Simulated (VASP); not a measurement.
# Density of states of BaPbO₃

BaPbO₃ (space group Imma, No. 74), with a = 6.083 Å, b = 8.604 Å and c = 6.183 Å. A rev-vdW-DF2 calculation by VASP (8 × 8 × 8 k-points). The cell was relaxed with rev-vdW-DF2. Zero is the top of the valence band.

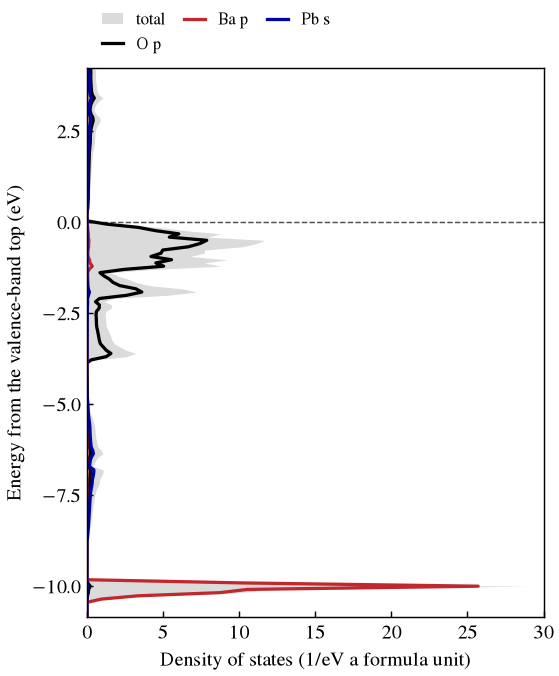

**How wide is the gap?** 0.21 eV.

**Which orbitals make up the uppermost eV of the valence band?** Mostly O p (about 65 %).

**And the first eV of empty states?** Mainly O p (about 50 %).

Gaps from rev-vdW-DF2 tend to be too small. Just above the gap the states are so sparse that the curve seems empty up to about 0.6 eV. The curves by orbital and the shares of the total count only what lies inside spheres round the atoms; the rest lies between them. Spin–orbit coupling is left out; with Pb in the crystal it would split and shift some of these bands, gaps included.

Measured cost: 5.2 min on 8 MPI ranks of Intel Xeon Platinum 8488C (Sapphire Rapids), shared host (VASP, SCF and DOS, rev-vdW-DF2, BaPbO3, 10 atoms, k-mesh 8×8×8, cutoff 520 eV).
